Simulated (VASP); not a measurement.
# FeGe: crystal structure

FeGe (space group P2₁3, No. 198), with a = 4.540 Å. The picture shows the structure after relaxing cell and atoms with LDA in VASP.

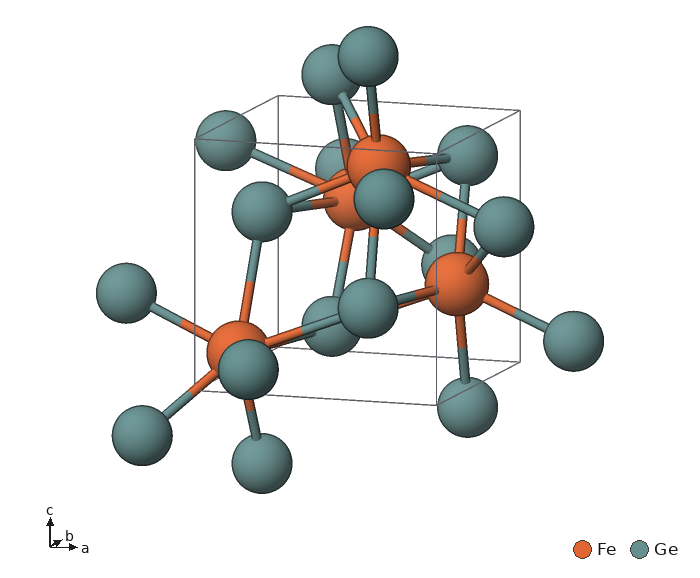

Thin lines mark the conventional cell. Atoms beyond the cell are drawn where they complete the neighbours of those inside.

Around each Fe lie seven Ge, four at 2.33–2.34 Å and three at 2.57 Å. Each Ge is bound to seven Fe. Taken together, the bonds run through the whole crystal in three dimensions.

The conventional cell holds 4 formula units in 93.6 Å³, which makes a density of 9.12 g/cm³.

Run time: 1.9 min on 8 MPI ranks of Intel Xeon Platinum 8259CL at 2.50GHz (Skylake/Cascade Lake), shared host (VASP, cell relaxation, LDA, spin-polarised, FeGe, 8 atoms, k-mesh 6×6×6, cutoff 450 eV).
